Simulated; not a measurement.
# V_Mg-Te_S in MgSc2S4 (Fd-3m), charge 0, part 2 of 2

One charge state (0) of a complex in MgSc2S4 (Fd-3m), run in a cell of 56 host atoms with 1 site emptied and Te put on another atom's site.

Plane-wave PAW DFT, PBEsol; relaxation and single points of a defect supercell.

So far: The starting structure; Relaxing the atoms, PBEsol.

## 2. Relaxing the atoms, PBEsol (continued)

Level of this step: plane-wave PAW DFT, PBEsol; relaxation of all atoms of a defect supercell.

Step by step:

```
step  energy less that of the first step (eV)  largest force component (eV/Å)
   1                                   0.0000                          2.7393
   2                                  -1.2246                          1.0693
   3                                  -1.7179                          0.3475
   4                                  -1.7537                          0.1901
   5                                  -1.7132                          0.2475
   6                                  -1.7978                          0.0682
   7                                  -1.8007                          0.0655
   8                                  -1.8046                          0.0173
   9                                  -1.8046                          0.0173
```

Relaxation step 5 was tried and not accepted.

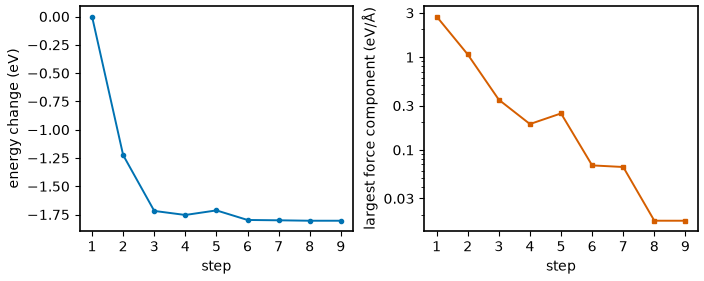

Energy and largest force along the relaxation.

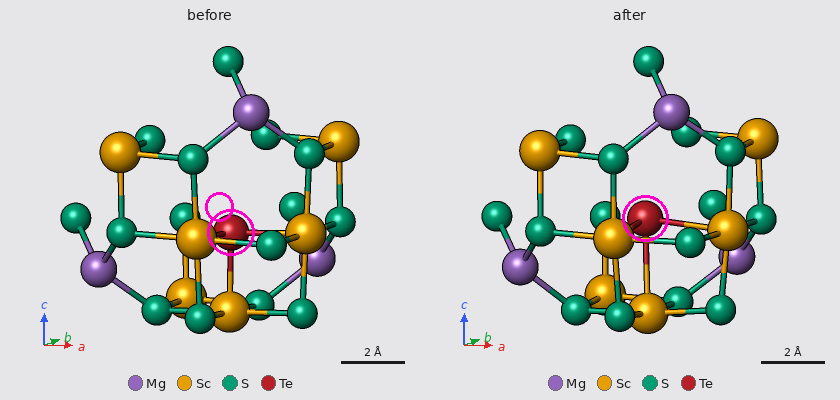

Before and after: the atoms that start within 5 Å of the centre. Te25, which moves most, is ringed if it is among them. A ring with no atom in it marks the empty centre.

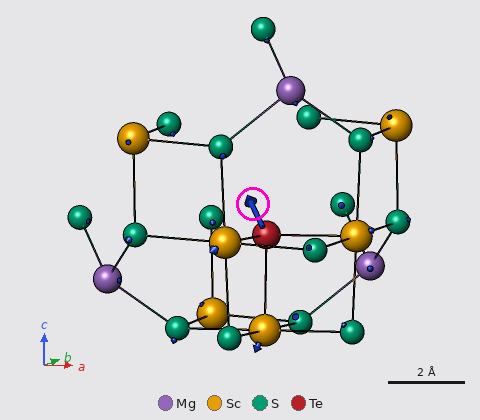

Displacements in the relaxation from the typed sites near the centre, exaggerated, the mean shift taken out; the longest in the cell stands for 0.57 Å. A ring marks the centre wherever it is empty.

The atoms that moved most (Å, from the sites as typed, ahead of the random displacement, the mean shift of all atoms taken out):

```csv
atom,dx,dy,dz,length
Te25,-0.336,0.323,0.322,0.567
Sc17,-0.040,-0.045,-0.122,0.136
Sc12,-0.039,-0.121,-0.044,0.134
Sc9,-0.002,0.011,-0.099,0.100
Sc8,-0.003,-0.099,0.010,0.099
Sc11,0.072,0.028,0.029,0.083
Sc19,0.075,0.021,-0.004,0.078
Sc15,0.074,-0.002,0.021,0.077
```

The largest force component ends at 0.0173 eV/Å, within the tolerance of 0.02 eV/Å. The energy fell by 1.80 eV, counted from the randomly displaced start.

Neighbours of the ideal centre at the end:

```
atom  distance (Å)
Te25         0.645
 S37         3.028
 S53         3.033
 S41         3.104
Sc11         3.432
Sc12         3.491
Sc17         3.493
 S28         3.842
 S29         3.843
```

## 3. Single point

Defect states can disperse in a cell of this size, so the energy is taken again at a 2×2×2 shifted mesh, on the relaxed structure. This run also reports how far each state near the gap is spread.

The sampling is now a 2×2×2 shifted mesh.

The input, q0.point/input.yaml:

```yaml
crystal:
  checkpoint: "../q0.relax_smeared.run"
  host: checkpoint
basis:
  ecutwfc: 420
  xc_grid: 2
hamiltonian:
  xc: pbesol
kpoints:
  mp_grid: { grid: [2, 2, 2], shift: [0.5, 0.5, 0.5] }
scf:
  occupations: { method: fermi_dirac, width: 0.01 }
  max_iter: 80
output:
  forces: true
  eigenvalues: true
  charged_corrections:
    epsilon: 6.61
    static_epsilon: 15.67
    defect_position: [0.316541, 0.683459, 0.683459]
  eigenstates: { localisation: true }
  populations: true
  band_densities: [{ bands: [v1, v1] }, { bands: [c1, c1] }]
  write_density: true
  write_potential: true
  volumetric_format: npy
checkpoint:
  read: "../q0.relax_smeared.run"
  write: "../q0.point.run"
  compress: false
  write_wavefunctions: false
  write_every: 100000
```

Command:

```
> dft run input.yaml --threads 4 --pin off --max-ram 14131MiB --backend cpu --events-out ev --progress --plain --runs-dir out
```

Numbers of over 12 decimals in the logs are rounded to 6 here.

Output:

```text
[...]
crystal.checkpoint: the structure is that of <dir>, a `relax` run, at its step 9: its result, under pbesol at a charge of 0 e; 55 atoms read, 0 with a starting moment; crystal.structure_sha256 for this input is
[...]
Crystal: 55 atoms, lattice volume = 1184.527 Å³
Basis set: ecut = 420 eV, 23031 PW (Γ), exchange–correlation on 144×144×144 points (8 copies of the dense FFT grid, shifted against one another)
Bands: 279, of which v1, the nominal top of the filled ones, is band 224 counted from 1 (223 counted from 0)
Symmetry: 1 space group operations
[...]
k-points: 4 of 8 (time reversal used)
[...]
Stability of the state it starts from, as read at its close in the unpolarized treatment: not read negative (Ritz values of 1 − χ₀K, real part plus size of imaginary part, from 1.1 to 1.9, by its mixing steps under no symmetry)
[...]
SCF iter  22: F=-81595.834625 eV  HF=-81595.834625 eV  |F-HF|=4.32e-8  |Δ(HF+E_count)|=   1.38e-8  Δρ=1.12e-6  dr2=5.21e-8  ethr=2.23e-11  ⟨swp⟩=12.5  Hψ=7754  notcnv=0
SCF 1 converged in 22 iterations: F = -81595.834625 eV  dr2 = 5.21e-8
[...]
SCF converged after 22 iterations
Free energy (F): -81595.834625 eV
[...]
Internal energy: -81595.818255 eV  (E = F + TS)
E sigma→0 (E₀):  -81595.826440 eV
Entropy (-TS):   -0.016370 eV (-0.298 meV/atom)
Fermi energy:    6.106429 eV
[...]
--- Forces (eV/Å), atoms counted from 1 ---
  atom   1  Mg     0.00587764     0.00072800     0.00116895
  atom   2  Mg    -0.01571153    -0.02387558    -0.02437766
  [... 8 atoms left out ...]
  atom  11  Sc     0.05926459    -0.06905641    -0.07325459
  atom  12  Sc     0.06954488     0.02220271     0.05936535
  [... 4 atoms left out ...]
  atom  17  Sc     0.07132111     0.05869643     0.02281072
  [... 7 atoms left out ...]
  atom  25  Te    -0.05656738    -0.00816551    -0.00606193
  [... 2 atoms left out ...]
  atom  28  S     -0.00644409    -0.05446972     0.00130092
  atom  29  S     -0.00861312     0.00371932    -0.05472309
  [... 7 atoms left out ...]
  atom  37  S     -0.04650092     0.02312786     0.01327034
  [... 3 atoms left out ...]
  atom  41  S      0.03915706    -0.02745526    -0.02966638
  [... 5 atoms left out ...]
  atom  47  S     -0.04121418    -0.03430715     0.02392050
  [... 5 atoms left out ...]
  atom  53  S     -0.04166962     0.00962000     0.02425464
  [... 2 atoms left out ...]
  max |Σ_I F_I| component: 3.37e-5 eV/Å
--- Band table (eV) ---
[...]
[... further k-points left out ...]
--- Löwdin populations: 55 sites ---
  site symbol       q [e]
     0     Mg      8.5561
     1     Mg      8.5575
  [... 8 atoms left out ...]
    10     Sc     10.2249
    11     Sc     10.2340
  [... 4 atoms left out ...]
    16     Sc     10.2343
  [... 7 atoms left out ...]
    24     Te     16.0859
  [... 2 atoms left out ...]
    27      S      6.6858
    28      S      6.6856
  [... 7 atoms left out ...]
    36      S      6.4535
  [... 3 atoms left out ...]
    40      S      6.4452
  [... 5 atoms left out ...]
    46      S      6.6885
  [... 5 atoms left out ...]
    52      S      6.4531
  [... 2 atoms left out ...]
  spilling = 0.004863 (of n_electrons = 448.000000)
--- Band densities, each state counted as filled ---
  window                                       electrons  max residual (eV)  cut levels
  bands: [v1, v1]                               2.000000             4.8e-9           0
  bands: [c1, c1]                               2.000000             9.0e-8           0
```

The job ended after 6.3 min (4 threads of AMD EPYC 7571, shared host; peak memory 5.8 GiB).

The column dr2 measures how far the density is from self-consistency, as an energy; F and HF (Harris–Foulkes) agree once it is small.

Under PBEsol at a 2×2×2 shifted mesh the largest force component on this structure is 0.08 eV/Å.

States next to the filling edge at the first k-point, on the run's own zero (eigenstates.tsv). The participation number counts the atoms that a state is spread over, of 55; bands count from 0.

| spin | band | energy (eV) | occupation | participation | largest share on | share |
| --- | --- | --- | --- | --- | --- | --- |
| both | 218 | 5.391 | 2.00 | 28.0 | S41 | 0.09 |
| both | 219 | 5.507 | 2.00 | 28.0 | S29 | 0.07 |
| both | 220 | 5.636 | 2.00 | 25.0 | Te25 | 0.09 |
| both | 221 | 5.659 | 2.00 | 24.7 | S41 | 0.10 |
| both | 222 | 5.814 | 2.00 | 5.4 | Te25 | 0.41 |
| both | 223 | 6.094 | 1.55 | 10.0 | Te25 | 0.28 |
| both | 224 | 6.145 | 0.04 | 8.6 | Te25 | 0.31 |
| both | 225 | 7.828 | 0.00 | 32.8 | Sc10 | 0.07 |
| both | 226 | 7.896 | 0.00 | 27.4 | Sc22 | 0.08 |
| both | 227 | 7.910 | 0.00 | 28.6 | Sc22 | 0.06 |
| both | 228 | 8.070 | 0.00 | 28.9 | Sc12 | 0.07 |

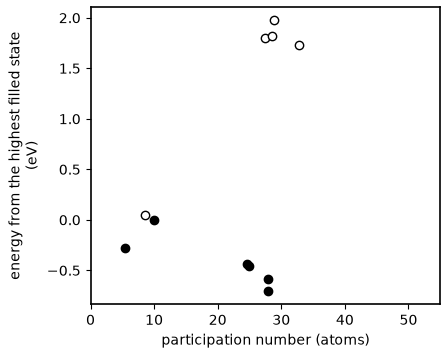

States next to the filling edge at the first k-point: energy against spread. Filled marks are occupied, open marks empty.

Valence electrons by atom (Löwdin), nearest atoms first, with the excess over far atoms of the same element, which can also hold differences between inequivalent host sites (the log counts sites from 0):

```csv
atom,distance from the centre (Å),electrons,excess
Te25,0.64,16.086,-
S37,3.03,6.453,-0.243
S53,3.03,6.453,-0.244
S41,3.10,6.445,-0.252
Sc11,3.43,10.225,0.041
Sc12,3.49,10.234,0.050
Sc17,3.49,10.234,0.050
S28,3.84,6.686,-0.011
```

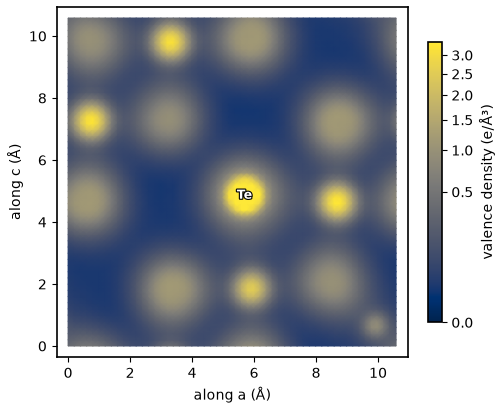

Valence density in the ac plane at fractional y = 0.683, through the centre, with atoms of Te within 0.45 Å of it. It is the smooth field of the valence electrons, not physical close to the nuclei. The colour scale is stretched toward low values.

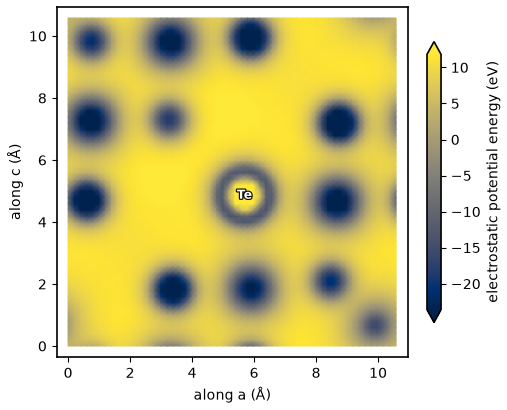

Electrostatic potential energy in the ac plane at fractional y = 0.683, through the centre, with atoms of Te within 0.45 Å of it. With pseudopotentials it is smooth inside the atoms' cores, unlike the true potential.

From the caveats of place-levels on the PBEsol run of this state at a 2×2×2 shifted mesh, each cut to its opening words:

- charge 0: its alignment with the host at atomic sites is doubtful: the mean over the far sites moves by +0.0664 eV from their farther parts to their nearer, more than [...]

## 4. Summary of results

| Property | Result |
| --- | --- |
| charge | 0 |
| total moment | none, the run has no spin polarisation |
| energy over the lowest state of this charge, uncorrected | 0.07 eV |
| energy gained in the first finished relaxation of this state as set up | 1.80 eV, from the randomly displaced start |
| largest displacement from the ideal sites | 0.57 Å |
| atoms nearest to the centre | Te 0.64, S 3.03, S 3.03, S 3.10, Sc 3.43, Sc 3.49, Sc 3.49 Å |
| states at the filling edge | filled in part |

What this shows: At charge 0 the cell relaxes by 1.80 eV from its start (a figure that depends in part on that start) in its first finished relaxation; after the last one (PBEsol) atoms stand up to 0.57 Å from the ideal sites. place-levels (PBEsol) holds charge 0 at 2 μB (lowest) and 0 μB (0.07 eV over the lowest), and puts (+1/0) at 0.56 eV (no change of the lowest state) and (0/−1) at 0.39 eV (no change of the lowest state) above the valence top, with a gap of 1.46 eV. Another run of this charge, with another spin or start, lies 0.07 eV lower under PBEsol at a 2×2×2 shifted mesh, a margin that sampling or further relaxation can turn. The energy fell by 1.805 eV from the randomly displaced start; against the sites as typed, Te25 ends farthest off, by 0.57 Å, once the mean shift is taken out. Under PBEsol at a 2×2×2 shifted mesh, some levels at the filling edge are filled in part, under a smearing of 0.01 eV. Fixed occupations did not converge here, and a width of 0.01 eV did. Keep in mind: PBEsol makes the gap too small and tends to spread out bound carriers; spin–orbit coupling, which can matter with heavy atoms, is left out.

[Logs are printed without paths, hosts, clocks, repeated set-up lines and the standing remarks that a program may print on its own settings, such as how far it seeks lower states.]

[Hosts, paths, dates, database ids (printed as entryN), source tags and the programs' standing remarks are cut or masked in the printed files.]

[A defect's name tells the site on which it was built; relaxed atoms can leave that site.]

[For some hosts the program warned that the k-mesh of the response run may be too coarse for force constants and the static dielectric constant; such warnings are not shown here.]
